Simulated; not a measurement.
## Single-point calculation of Rb2PdCl4

Rb2PdCl4 (7 atoms in the cell), computed with DFT, r2SCAN, plane waves, PAW, no spin polarisation.

The structure derives from a Materials Project entry. The geometry comes from this level: r2SCAN. It belongs to a series of runs on one base structure; here: own cell. Figures and captions count atoms from 1; the log counts them from 0 in places.

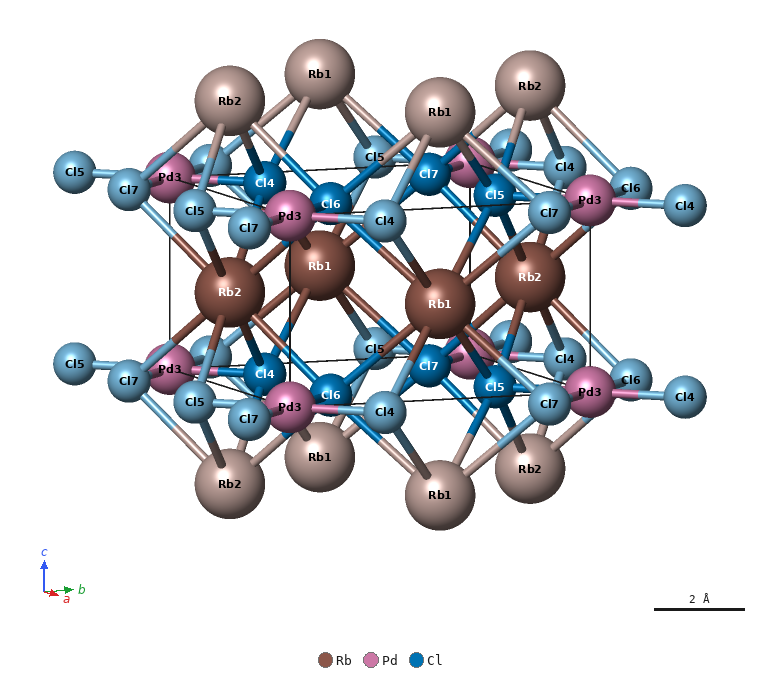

**Figure 1.** The structure (ball-and-stick view of the cell of the calculation, seen slightly off an axis; neighbours outside the cell are drawn fainter; atoms are numbered from 1 in the order of the input). An atom can appear more than once, as a periodic image.

### Input file
```yaml
crystal:
  lattice:
    - [7.2656056998, 0.0, 0.0]
    - [0.0, 7.2656056998, 0.0]
    - [0.0, 0.0, 4.3387846154]
  atoms:
    - { symbol: Rb, position: [0.0, 0.5, 0.5] }
    - { symbol: Rb, position: [0.5, 0.0, 0.5] }
    - { symbol: Pd, position: [0.0, 0.0, 0.0] }
    - { symbol: Cl, position: [0.2259342813, 0.2259342813, 0.0] }
    - { symbol: Cl, position: [0.7740657187, 0.7740657187, 0.0] }
    - { symbol: Cl, position: [0.7740657187, 0.2259342813, 0.0] }
    - { symbol: Cl, position: [0.2259342813, 0.7740657187, 0.0] }
kpoints:
  mp_grid: { grid: [4, 4, 6] }
hamiltonian:
  xc: r2scan
scf:
  occupations: { method: fixed }
  n_extra_bands: 5
output:
  forces: true
  stress: true
  eigenvalues: true
```

Machine: 2 threads of Arm Neoverse V2, 24 GiB of memory available, shared host.

Launched with:
```bash
dft run input.yaml --threads 2 --pin off --max-ram 3686MiB --backend cpu --events-out ev --progress --plain --runs-dir out
```

### The program's output
```
scf.n_extra_bands = 5 over 32 filled bands (N_el = 64.0): the run solves 37 bands
Engine: dft, aarch64-unknown-linux-gnu
Pseudopotentials: kind: paw
Pseudopotential: Rb, paw, valence charge 9, recommended cutoff 500 eV (meta_gga), Rb.paw
Pseudopotential: Pd, paw, valence charge 18, recommended cutoff 500 eV (meta_gga), Pd.paw
Pseudopotential: Cl, paw, valence charge 7, recommended cutoff 500 eV (meta_gga), Cl.paw
Functional definition: r2SCAN
  parameter k0 = 0.174
  parameter k1 = 0.065
  parameter a1 = 4.9479
  exchange = r2scan_x(k0 = k0, k1 = k1, a1 = a1)
  correlation = r2scan_c
Crystal: 7 atoms, lattice volume = 229.040 Å³
Basis set: ecut = 500 eV, 5871 PW (Γ), exchange–correlation on 216×216×128 points (64 copies of the dense FFT grid, shifted against one another)
Bands: 37, of which v1, the nominal top of the filled ones, is band 32 counted from 1 (31 counted from 0)
Symmetry: 16 space group operations
Space group: P4/mmm (ITA 123), of the structure as read, at distance tolerance 6.1e-5 Å
k-points: 24 of 96
Non-local potential: Rb, projectors of the file, l = 0: 3, l = 1: 2, l = 2: 2
Non-local potential: Pd, projectors of the file, l = 0: 2, l = 1: 2, l = 2: 2, l = 3: 1
Non-local potential: Cl, projectors of the file, l = 0: 2, l = 1: 2, l = 2: 2
PAW form: soft (Blöchl's): semilocal exchange-correlation on the pseudo side does not see the compensation charge
PAW frozen core: Rb, regenerated for the run's functional (the file was generated under x = pbe(κ = 0.804, μ = 0.2195149727645171), c = pbe(β = 0.06672455060314922))
PAW frozen core: Pd, regenerated for the run's functional (the file was generated under x = pbe(κ = 0.804, μ = 0.2195149727645171), c = pbe(β = 0.06672455060314922))
PAW frozen core: Cl, regenerated for the run's functional (the file was generated under x = pbe(κ = 0.804, μ = 0.2195149727645171), c = pbe(β = 0.06672455060314922))
PAW one-centre angular grid: Rb, 302 points (default); XC on 160 Gauss nodes
PAW one-centre angular grid: Pd, 590 points (default); XC on 160 Gauss nodes
PAW one-centre angular grid: Cl, 302 points (default); XC on 160 Gauss nodes
Initial density: superposition of atomic densities (neutral atoms: chi_scale 0, normalization atom), corrected by the library's trained network
Initial wavefunctions: pseudopotential atomic-orbital guess
Functional: x = r2scan, c = r2scan; τ floored in thin density (d = 2e-4 eV/Å³)
SCF iter   1: F=—  HF=-17887.171502 eV  |F-HF|=—  |Δ(HF+E_count)|=         —  Δρ=5.22e-3  dr2=2.26e-2  dr2_τ=7.77e-2  ethr=1.77e-3  ⟨swp⟩=5.0  Hψ=3385  notcnv=0  defer=59
preconditioner: auto → Resta (q_TF=auto, 2.206 Å⁻¹)  ε∞=3.3  [insulator: Δε(μ)=1.885 eV  Ē_g=11.555 eV  n_scr=38 (ndim 8)  ℏωp=17.7 eV  f_vac=0.171  ε∞_Penn≈3.3]
SCF iter   2: F=—  HF=-17887.232287 eV  |F-HF|=—  |Δ(HF+E_count)|=   6.08e-2  Δρ=2.80e-3  dr2=6.06e-3  dr2_τ=5.80e-4  ethr=3.54e-5  ⟨swp⟩=3.0  Hψ=1844  notcnv=0  defer=72
SCF iter   3: F=—  HF=-17887.233743 eV  |F-HF|=—  |Δ(HF+E_count)|=   1.46e-3  Δρ=1.21e-3  dr2=3.77e-3  dr2_τ=3.61e-4  ethr=9.46e-6  ⟨swp⟩=3.0  Hψ=1722  notcnv=0  defer=72
SCF iter   4: F=—  HF=-17887.233131 eV  |F-HF|=—  |Δ(HF+E_count)|=   6.12e-4  Δρ=2.39e-4  dr2=1.61e-4  dr2_τ=1.22e-5  ethr=5.88e-6  ⟨swp⟩=2.2  Hψ=1317  notcnv=0  defer=72
SCF iter   5: F=—  HF=-17887.233195 eV  |F-HF|=—  |Δ(HF+E_count)|=   6.33e-5  Δρ=8.42e-5  dr2=1.22e-5  dr2_τ=3.65e-6  ethr=2.51e-7  ⟨swp⟩=2.0  Hψ=1633  notcnv=0  defer=72
SCF iter   6: F=—  HF=-17887.233462 eV  |F-HF|=—  |Δ(HF+E_count)|=   2.67e-4  Δρ=2.56e-5  dr2=2.15e-6  dr2_τ=1.29e-7  ethr=1.90e-8  ⟨swp⟩=2.0  Hψ=1600  notcnv=0  defer=63
SCF iter   7: F=—  HF=-17887.233469 eV  |F-HF|=—  |Δ(HF+E_count)|=   7.11e-6  Δρ=6.44e-6  dr2=2.41e-7  dr2_τ=6.52e-9  ethr=3.36e-9  ⟨swp⟩=2.0  Hψ=1356  notcnv=0  defer=63
SCF iter   8: F=-17887.233470 eV  HF=-17887.233470 eV  |F-HF|=7.37e-8  |Δ(HF+E_count)|=   1.06e-6  Δρ=1.62e-6  dr2=1.60e-8  dr2_τ=3.81e-10  ethr=1.56e-10  ⟨swp⟩=14.3  Hψ=5217  notcnv=0
SCF 1 converged in 8 iterations: F = -17887.233470 eV  dr2 = 1.60e-8
  greatest PAW one-centre occupation: 1.003 electrons in one spin orbital (limit 2), on the Pd atom at site 2 (counted from 0), in its partial waves of l = 0
SCF converged after 8 iterations
Free energy (F): -17887.233470 eV
Harris-Foulkes:  -17887.233470 eV  (|F-HF|=7.37e-8)
Internal energy: -17887.233470 eV  (E = F + TS)
E sigma→0 (E₀):  -17887.233470 eV
Fermi energy:    1.972109 eV
--- Per-component energies (eV) ---
  E_band       = -738.288583
  E_kinetic    = 1543.891377
  E_local      = -6895.249308  (includes V_loc(G=0)·N_el)
  E_nonlocal   = 675.663683
  E_hartree    = 2675.962005
  E_xc         = -826.110665
  E_vxc        = -1073.422585  (∫ρ·V_xc dr)
  E_paw        = -11707.576720  (= ΣΔE_a)
  E_vpaw       = -403.361907  (= ΣTr[D̂ρ^β])
  E_aug_tail   = 0.000259  (compensation charges beyond the density's cutoff)
  E_vtau       = 62.267801  (kinetic-family band-sum trace: ∫τ·v_τ [+ j·A + Jᵃ·Aᵃ] dr)
  E_ewald      = -3352.522534
  E_core_change = -1.291569  (= ΣΔE_core)
  E_smearing   = -0.000000  (= −TS)
  E_closure    = -0.000000  (closes the sum)
  Σ components = -17887.233470   (vs F -17887.233470, Δ=0.00e0)
--- Forces (eV/Å), atoms counted from 1 ---
  atom   1  Rb    -0.00000000     0.00000000     0.00000000
  atom   2  Rb     0.00000000     0.00000000     0.00000000
  atom   3  Pd     0.00000000    -0.00000000     0.00000000
  atom   4  Cl     0.00041959     0.00041959     0.00000000
  atom   5  Cl    -0.00041959    -0.00041959     0.00000000
  atom   6  Cl    -0.00041959     0.00041959     0.00000000
  atom   7  Cl     0.00041959    -0.00041959     0.00000000
  max |Σ_I F_I| component: 0.00e0 eV/Å
--- Stress (GPa, compression-positive) ---
        0.009065       0.000000       0.000000
        0.000000       0.009065       0.000000
        0.000000       0.000000      -0.025801
  P = ⅓ Tr σ = -0.0026 GPa (-0.026 kbar)
--- Band table (eV; the first three rows and the last of 24) ---
  k-point 0: bands = ["-83.5739", "-48.7669", "-48.7669", "-47.8641", "-23.7098", "-23.7057", "-12.7873", "-12.3882", "-12.3882", "-12.2658", "-7.3052", "-7.3052", "-7.1937", "-7.1937", "-7.1900", "-7.1564", "-2.2638", "-2.0781", "-1.8790", "-0.7632", "-0.7632", "-0.4809", "-0.4809", "0.1515", "0.6363", "0.7599", "0.7599", "1.1233", "1.3267", "1.3376", "1.9200", "1.9200", "4.4521", "6.7070", "8.2479", "9.4196", "9.8437"]
  k-point 1: bands = ["-83.5739", "-48.7669", "-48.7669", "-47.8642", "-23.7067", "-23.7029", "-12.7913", "-12.3708", "-12.3708", "-12.2569", "-7.2906", "-7.2906", "-7.2371", "-7.2238", "-7.2238", "-7.2056", "-2.2402", "-2.0728", "-1.7891", "-0.7837", "-0.7837", "-0.5308", "-0.5308", "-0.0983", "0.4920", "0.7310", "0.7310", "1.1415", "1.3893", "1.4828", "1.8943", "1.8943", "4.4582", "7.0701", "8.5545", "8.7419", "10.2111"]
  k-point 2: bands = ["-83.5739", "-48.7669", "-48.7669", "-47.8644", "-23.7003", "-23.6973", "-12.7997", "-12.3354", "-12.3354", "-12.2390", "-7.3899", "-7.2914", "-7.2914", "-7.2547", "-7.2547", "-7.2341", "-2.1926", "-2.0618", "-1.6213", "-0.8292", "-0.8292", "-0.6242", "-0.6242", "-0.5114", "0.2243", "0.6786", "0.6786", "1.1786", "1.4995", "1.7698", "1.8467", "1.8467", "4.4706", "7.4649", "7.9951", "9.8095", "10.1736"]
  k-point 23: bands = ["-83.5739", "-48.7669", "-48.7669", "-47.8645", "-23.6958", "-23.6958", "-12.6929", "-12.3479", "-12.3479", "-12.3074", "-7.3332", "-7.3332", "-7.3280", "-7.3234", "-7.2455", "-7.2270", "-2.2920", "-1.8724", "-1.6363", "-0.8900", "-0.8900", "-0.5154", "-0.5154", "-0.2463", "0.2314", "0.4584", "0.4584", "0.6138", "1.6677", "1.7305", "1.7305", "1.9721", "3.9623", "7.7806", "9.5505", "10.2722", "10.2722"]
```

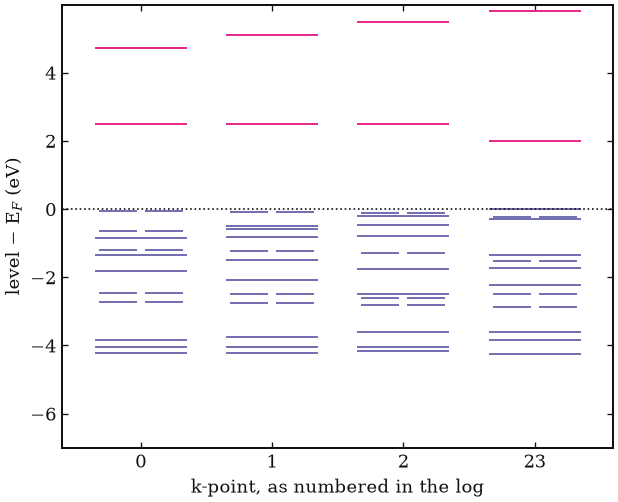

**Figure 2.** Kohn–Sham levels near the Fermi level (dotted) at the few k-points that the log prints; levels within 0.02 eV of each other stand side by side. Among these points the highest filled and lowest empty levels are 1.99 eV apart; the gap on the full mesh, 1.91 eV, has an edge at a point that isn't printed.

### Results in brief

```csv
quantity,value
outcome,converged
space group (tolerance 0.01 Å),P4/mmm (123)
electrons treated,64
free energy,−17887.2335 eV
Fermi energy,1.972 eV
gap on the k-point mesh,1.91 eV
pressure,0.00 GPa
largest force (length of the vector),0.001 eV/Å
wall time,14 s (CPU time 28 s)
peak memory,0.92 GiB
```
